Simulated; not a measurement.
# Valence photoemission of NiO₂: which shell makes which peak

NiO₂, trigonal, space group R3̄m (No. 166), with a = 2.804 Å and c = 20.923 Å. An LDA+U calculation by the program (a plane-wave cutoff of 420 eV and 12 × 12 × 12 k-points); the density of states was taken on 16 × 16 × 16 k-points. An effective U acts on Ni d (6.2 eV). Each shell's density of states is weighted with its atomic cross section and its angular factor (unpolarised light, analyser at 60°) and broadened (Gaussian of 0.2 eV, Lorentzian of 0.2 eV growing by 0.03 eV per eV of depth).

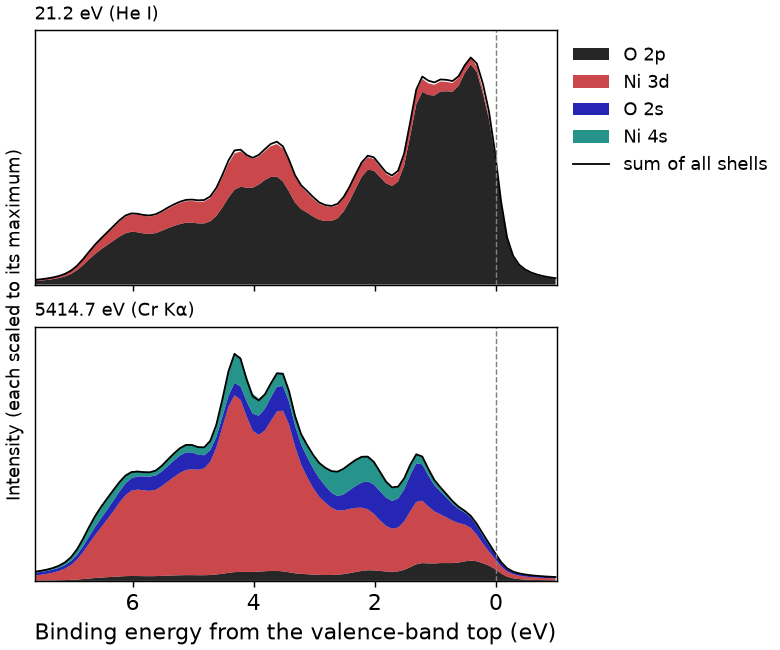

At 21.2 eV the plotted intensity is mainly O 2p (86 %) with Ni 3d (14 %). At 5414.7 eV the plotted intensity is mostly Ni 3d (67 %) with O 2s (15 %). The share of Ni 3d grows the most on going to the higher photon energy. Between 21.2 and 5414.7 eV the cross section per electron falls by a factor of 6.0 × 10⁶ for O 2p and of 120000 for Ni 3d. Another strong line lies outside the plot: O 2s at 16.3 eV (with 5414.7 eV photons).

Kohn–Sham levels stand in for ionisation energies here, which is an approximation. The structure is taken as given: this run doesn't tell whether it is the form that the compound takes at room conditions.

The run (SCF, fields at the nuclei and DOS, LDA+U, spin-polarised, NiO2, 3 atoms, k-mesh 12×12×12, cutoff 420 eV, dense mesh 16×16×16) took 20 s on 4 threads of Arm Neoverse V2, shared host.
